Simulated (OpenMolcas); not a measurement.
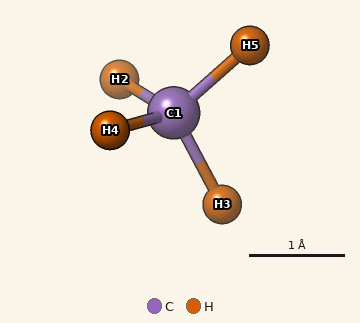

*The structure as given in the input (ball-and-stick view, seen on its broad side; atoms are numbered from 1 in the order of the input).*

Bond lengths as drawn: C–H 1.07 to 1.12 Å.

**CH$_{4}$: property calculation**

CH$_{4}$, computed with O3LYP/ANO-RCC-MB, RKS, DKH2 (OpenMolcas 26.06).

The atoms were displaced at random from an optimised geometry.

The input
```
&GATEWAY
  Coord=mol.xyz
  Basis=ANO-RCC-MB
  Group=NoSym
  RICD

&SEWARD

&SCF
  KSDFT=O3LYP
  PrOrbitals=1 1

&LOCALISATION
  Cholesky
```

File mol.xyz
```
5

C      0.018503    -0.012683     0.014223
H      0.143000    -0.265632     1.044484
H     -1.012203     0.399463    -0.157796
H      0.138518    -0.914053    -0.600895
H      0.724455     0.777515    -0.299596
```

Run on 1 thread of Arm Neoverse V1, 24 GiB of memory available, shared host.

Launched with:
```bash
export MOLCAS_MEM=1860
pymolcas test.inp > test.log
```

What the program printed
```
--- Start Module: gateway ---

                                              &GATEWAY

                       available to each process: 1.9 GB of memory, 1 thread

++    Symmetry information:
      ---------------------

                    Character Table for C1

                             E
                    a        1  x, y, xy, Rz, z, xz, Ry, yz, Rx, I
--

++    Basis set information:
      ----------------------

      Basis set label: C.ANO-RCC...2S1P.

      Electronic valence basis set:
      ------------------
      Associated Effective Charge   6.000000 au
      Associated Actual Charge      6.000000 au
      Nuclear Model: Point charge

      Shell  nPrim  nBasis  Cartesian Spherical Contaminant
         s      14       2        X
         p       9       1        X

      Basis set label: H.ANO-RCC...1S.

      Electronic valence basis set:
      ------------------
      Associated Effective Charge   1.000000 au
      Associated Actual Charge      1.000000 au
      Nuclear Model: Point charge

      Shell  nPrim  nBasis  Cartesian Spherical Contaminant
         s       8       1        X
--

++    Molecular structure info:
      -------------------------

                    ************************************************
                    **** Cartesian Coordinates / bohr, angstrom ****
                    ************************************************

     Center  Label                x              y              z                     x              y              z
        1      C1               0.034966      -0.023967       0.026878              0.018503      -0.012683       0.014223
        2      H2               0.270231      -0.501972       1.973789              0.143000      -0.265632       1.044484
        3      H3              -1.912786       0.754876      -0.298191             -1.012203       0.399463      -0.157796
        4      H4               0.261761      -1.727310      -1.135527              0.138518      -0.914053      -0.600895
        5      H5               1.369022       1.469290      -0.566154              0.724455       0.777515      -0.299596

                    ***************************************
                    *    InterNuclear Distances / bohr    *
                    ***************************************

               1 C1            2 H2            3 H3            4 H4            5 H5
    1 C1       0.000000
    2 H2       2.018490        0.000000
    3 H3       2.122735        3.392215        0.000000
    4 H4       2.074607        3.342061        3.404561        0.000000
    5 H5       2.088351        3.397724        3.369341        3.430519        0.000000

                    *******************************************
                    *    InterNuclear Distances / angstrom    *
                    *******************************************

               1 C1            2 H2            3 H3            4 H4            5 H5
    1 C1       0.000000
    2 H2       1.068139        0.000000
    3 H3       1.123303        1.795083        0.000000
    4 H4       1.097835        1.768542        1.801616        0.000000
    5 H5       1.105108        1.797998        1.782978        1.815353        0.000000

                    **************************************
                    *    Valence Bond Angles / degree    *
                    **************************************
                          Atom centers                 Phi
                      2 H2       1 C1       3 H3       109.97
                      2 H2       1 C1       4 H4       109.47
                      2 H2       1 C1       5 H5       111.64
                      3 H3       1 C1       4 H4       108.41
                      3 H3       1 C1       5 H5       106.28
                      4 H4       1 C1       5 H5       110.99
--

            Nuclear Potential Energy             13.33459737 au

--- Stop Module: gateway /rc=_RC_ALL_IS_WELL_ ---

--- Start Module: seward ---

                                              &SEWARD

                       available to each process: 1.9 GB of memory, 1 thread

               SEWARD will generate:
                  Multipole Moment integrals up to order  2
                  Kinetic Energy integrals
                  Nuclear Attraction integrals (point charge)
                  One-Electron Hamiltonian integrals
                  Velocity integrals
                  Relativistic Douglas-Kroll-Hess integrals:
                    - Parametrization         : EXP
                    - DKH order of Hamiltonian: 2
                    - DKH order of Properties : 0
                         - multipole moment operators
                         - electric potential operators
                         - contact operators
                  Orbital angular momentum around (  0.0254  -0.0183   0.0185 )
                  Velocity quadrupole around (  0.0254  -0.0183   0.0185 )
                  Atomic mean-field integrals
                  RI decomposed two-electron repulsion integrals stored Cholesky style
                   - acCD auxiliary basis
                   - CD Threshold:   1.00E-04

                   Integrals are discarded if absolute value <: 1.00E-14
                   Integral cutoff threshold is set to       <: 1.00E-16

            Nuclear Potential Energy             13.33459737 au

      Basis set specifications :
      Symmetry species         a
      Basis functions            9

--- Stop Module: seward /rc=_RC_ALL_IS_WELL_ ---

--- Start Module: scf ---

                                                &SCF

                       available to each process: 1.9 GB of memory, 1 thread

++    Input section:
      --------------

      Header of the integral files:

      Cartesian coordinates in angstrom:
      -----------------------------------------------------
      No.  Label        X            Y            Z
      -----------------------------------------------------
       1   C1         0.01850300  -0.01268300   0.01422300
       2   H2         0.14300000  -0.26563200   1.04448400
       3   H3        -1.01220300   0.39946300  -0.15779600
       4   H4         0.13851800  -0.91405300  -0.60089500
       5   H5         0.72445500   0.77751500  -0.29959600
      -----------------------------------------------------
      Nuclear repulsion energy =   13.33459737
--

++    Orbital specifications:
      -----------------------

      Symmetry species               1
                                     a
      Frozen orbitals                0
      Occupied orbitals              5
      Secondary orbitals             4
      Deleted orbitals               0
      Total number of orbitals       9
      Number of basis functions      9
--

      Molecular charge                           0.000

      Numerical integration parameters
      --------------------------------
      Radial quadrature type:                         MHL
      Size of radial grid:                            75
      Lebedev angular grid:                           29
      Angular grid pruned with the crowding factor:  3.00E+00
                                 and fading factor:  6.00E+00
      Screening threshold for integral computation:   1.00E-11
      Radial quadrature accuracy:                     1.00E-25
      Maximum batch size:                             128
      AO values are stored on disk
      The same grid will be used for all iterations.

      DFT functional specifications
      -----------------------------
      Using Libxc version: 6.2.2
      Please cite the following reference:
      S. Lehtola, C. Steigemann, M. J.T. Oliveira, and M. A.L. Marques.,  SoftwareX 7, 1–5 (2018) doi:10.1016/j.softx.2017.11.002

      * O3LYP
        - W.-M. Hoe, A. J. Cohen, and N. C. Handy.,  Chem. Phys. Lett. 341, 319–328 (2001) doi:10.1016/S0009-2614(01)00581-4
        - A. J. Cohen and N. C. Handy.,  Mol. Phys. 99, 607 (2001) doi:10.1080/00268970010023435

++    Optimization specifications:
      ----------------------------

      SCF Algorithm: LK-RI/DF
      LK screening threshold:                     4.50E-02
      Local-Exchange (LK) algorithm.
       - the density matrix is decomposed
      The actual AO density is used
      Number of density matrices in core                 5
      Maximum number of NDDO SCF iterations            400
      Maximum number of HF SCF iterations              400
      Threshold for SCF energy change             1.00E-09
      Threshold for density matrix                1.00E-04
      Threshold for Fock matrix                   1.50E-04
      Threshold for linear dependence             1.00E-09
      Threshold at which DIIS is turned on        1.50E-01
      Maximum depth in the DIIS procedure                5
      Maximum depth in the BFGS Hessian update          30
      Threshold at which QNR/C2DIIS is turned on  7.50E-02
      Threshold for Norm(delta) (QNR/C2DIIS)      1.00E-03
      All orbitals punched on: SCFORB
--

      Input vectors read from INPORB
      Orbital file label: *Guess orbitals

++ Convergence information
                                   O3LYP      iterations: Energy and convergence statistics

Iter     Tot. O3LYP      One-elec.       Two-elec.     Energy      Max Dij or  Max Fij      DNorm      TNorm      AccCon     Time
         Energy          Energy          Energy        Change      Delta Norm                                                in Sec.
   1   -40.427867079   -84.209351010    30.446886559   0.00E+00    2.59E-01*   1.02E-01*    3.70E+00   1.94E+01   None         0.
   2   -40.449930723   -85.640189612    31.855661517  -2.21E-02*   9.93E-02*   4.65E-02*    3.73E+00   1.98E+01   EDIIS        0.
   3   -40.462644592   -84.637386528    30.840144564  -1.27E-02*   3.44E-03*   1.50E-02*    3.76E+00   1.95E+01   c2DIIS       0.
   4   -40.467641926   -84.987329880    31.185090581  -5.00E-03*   3.67E-04    2.12E-04*    3.75E+00   1.96E+01   QNRc2DIIS    0.
   5   -40.467642038   -84.989768153    31.187528743  -1.12E-07*   1.47E-04    1.14E-04     3.75E+00   1.96E+01   QNRc2DIIS    0.
   6   -40.467642091   -84.988539363    31.186299900  -5.26E-08*   3.14E-05    2.65E-05     3.75E+00   1.96E+01   QNRc2DIIS    0.
   7   -40.467642093   -84.988659998    31.186420533  -1.78E-09*   2.13E-06    1.58E-06     3.75E+00   1.96E+01   QNRc2DIIS    0.
   8   -40.467642093   -84.988658605    31.186419140  -8.40E-12    4.06E-08    2.32E-08     3.75E+00   1.96E+01   QNRc2DIIS    0.

       Convergence after   8 Iterations
--

 *****************************************************************************************************************************
 *                                             SCF/KS-DFT Program, Final results                                             *
 *                                                       Final Results                                                       *
 *****************************************************************************************************************************

::    Total KS-DFT energy                             -40.4676420927
      One-electron energy                             -84.9886586050
      Two-electron energy                              31.1864191402
      Nuclear repulsion energy                         13.3345973721
      Kinetic energy (interpolated)                    39.7642850170
      Virial theorem                                    1.0176881610
      Total spin, S(S+1)                                0.0000000000
      Total spin, S                                     0.0000000000
      Max non-diagonal density matrix element           0.0000000512
      Max non-diagonal Fock matrix element              0.0000000041

      All orbitals with orbital energies smaller than  E(LUMO)+0.5 are printed

++    Molecular orbitals:
      -------------------

      Title: RKS-DFT orbitals

      Molecular orbitals for symmetry species 1: a

          Orbital            1         2         3         4         5         6         7         8         9
          Energy          -10.1589   -0.7150   -0.4347   -0.4278   -0.4167    0.2888    0.2979    0.3197    0.3459
          Occ. No.          2.0000    2.0000    2.0000    2.0000    2.0000    0.0000    0.0000    0.0000    0.0000

--

++    Molecular charges:
      ------------------

      Mulliken charges per centre and basis function type
      ---------------------------------------------------

                C1      H2      H3      H4      H5
      1s       2.0018  0.8127  0.8207  0.8169  0.8178
      2s       1.3068  0.0000  0.0000  0.0000  0.0000
      2px      1.1413  0.0000  0.0000  0.0000  0.0000
      2pz      1.1429  0.0000  0.0000  0.0000  0.0000
      2py      1.1390  0.0000  0.0000  0.0000  0.0000
      Total    6.7319  0.8127  0.8207  0.8169  0.8178

      N-E     -0.7319  0.1873  0.1793  0.1831  0.1822

      Total electronic charge=   10.000000

      Total            charge=   -0.000000
--

++    Static properties:
      ------------------

      LoProp Charges per center

                   C1       H2       H3       H4       H5
      Nuclear      6.0000   1.0000   1.0000   1.0000   1.0000
      Electronic  -6.5037  -0.8738  -0.8746  -0.8740  -0.8739

      Total       -0.5037   0.1262   0.1254   0.1260   0.1261
--

++    Natural Bond Order analysis
      ---------------------------
      Based on LoProp computed density
      -------------------------------------------------------------------------------------
      Atom A       Atom B       Bond Order
      -------------------------------------------------------------------------------------
      NBO located      0.988 non-bonded electrons on atom C1
      The remaining    5.419 electrons are to be considered as diffuse
--

++    Molecular properties:
      ---------------------

      Charge (e):
                      =   -0.0000
      Dipole Moment (debye):
      Origin of the operator (angstrom)=    0.0135   -0.0097    0.0098
                   X= -4.3282E-02               Y=  2.5065E-02               Z= -3.5877E-02           Total=  6.1553E-02
      Quadrupole Moment (debye*angstrom):
      Origin of the operator (angstrom)=    0.0135   -0.0097    0.0098
                  XX= -9.7311E+00              XY= -1.5413E-03              XZ=  1.3812E-02              YY= -9.5904E+00
                  YZ= -3.9496E-02              ZZ= -9.7096E+00
      In traceless form (debye*angstrom)
                  XX= -8.1035E-02              XY= -2.3119E-03              XZ=  2.0718E-02              YY=  1.2993E-01
                  YZ= -5.9244E-02              ZZ= -4.8897E-02
--

--- Stop Module: scf /rc=_RC_ALL_IS_WELL_ ---
--- Module scf spent 1 second ---

--- Start Module: localisation ---

                                           &LOCALISATION

                       available to each process: 1.9 GB of memory, 1 thread

 Header from vector file:

* RKS-DFT orbitals / O3LYP

 Cholesky localisation
 Convergence threshold:   1.0000E-08 (decomposition)
 Frozen orbitals      :      0
 Orbitals to localise :      5

 CPU  time for localisation procedure:      0.00 seconds

++    Molecular orbitals:
      -------------------

      Title: Final localised MO's

      Molecular orbitals for symmetry species 1: a

      Basis set list:
        1 C1     1s
        2 C1     2s
        3 C1     2px
        4 C1     2py
        5 C1     2pz
        6 H2     1s
        7 H3     1s
        8 H4     1s
        9 H5     1s

  Index Energy  Occupation Coefficients ...

    1    0.0000    2.0000          1 C1     1s     ( 1.002),

    2    0.0000    2.0000          2 C1     2s     ( 0.668),

    3    0.0000    2.0000          3 C1     2px    ( 0.616),     7 H3     1s     (-0.452),     9 H5     1s     ( 0.321),

    4    0.0000    2.0000          5 C1     2pz    ( 0.613),     6 H2     1s     ( 0.460),

    5    0.0000    2.0000          4 C1     2py    ( 0.612),     8 H4     1s     (-0.391),     9 H5     1s     ( 0.334),

    6    0.2888    0.0000          2 C1     2s     (-0.706),     3 C1     2px    ( 1.002),     7 H3     1s     ( 1.324),

    7    0.2979    0.0000          2 C1     2s     (-1.389),     8 H4     1s     ( 0.716),     9 H5     1s     ( 1.076),

    8    0.3197    0.0000          4 C1     2py    ( 1.065),     8 H4     1s     ( 1.185),     9 H5     1s     (-0.715),

    9    0.3459    0.0000          5 C1     2pz    ( 1.057),     6 H2     1s     (-1.372),

--

--- Stop Module: localisation /rc=_RC_ALL_IS_WELL_ ---

.##################.
.# Happy landing! #.
.##################.

    Timing: Wall=2.31 User=1.75 System=0.55
```

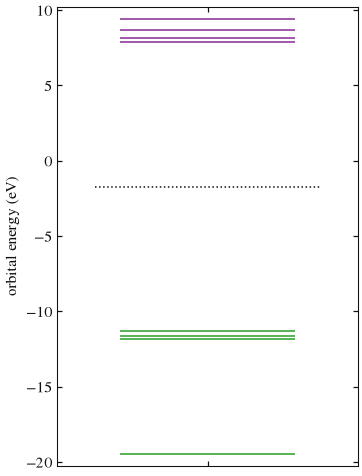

*Orbital energies near the frontier; the dotted line parts filled from empty levels, and levels within 0.02 eV of each other stand side by side.*

Highest filled −11.34 eV, lowest empty 7.86 eV, 19.20 eV apart.

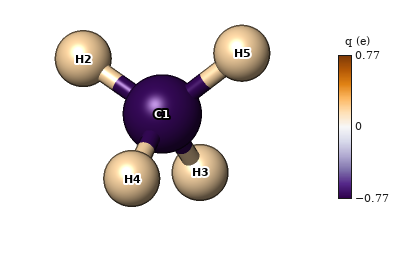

*Mulliken charges, as the colour of each atom (ball-and-stick view, seen at a tilt; atoms are numbered from 1 in the order of the input).*

By element: C −0.73 and H +0.18 to +0.19 e.

Summary

| quantity | value |
| --- | --- |
| outcome | converged |
| total energy | −40.467642 hartree |
| basis functions | 9 |
| HOMO | −11.34 eV |
| LUMO | 7.86 eV |
| dipole moment | 0.06 debye |
| wall time | 2.5 s |
| peak memory | 0.18 GiB |
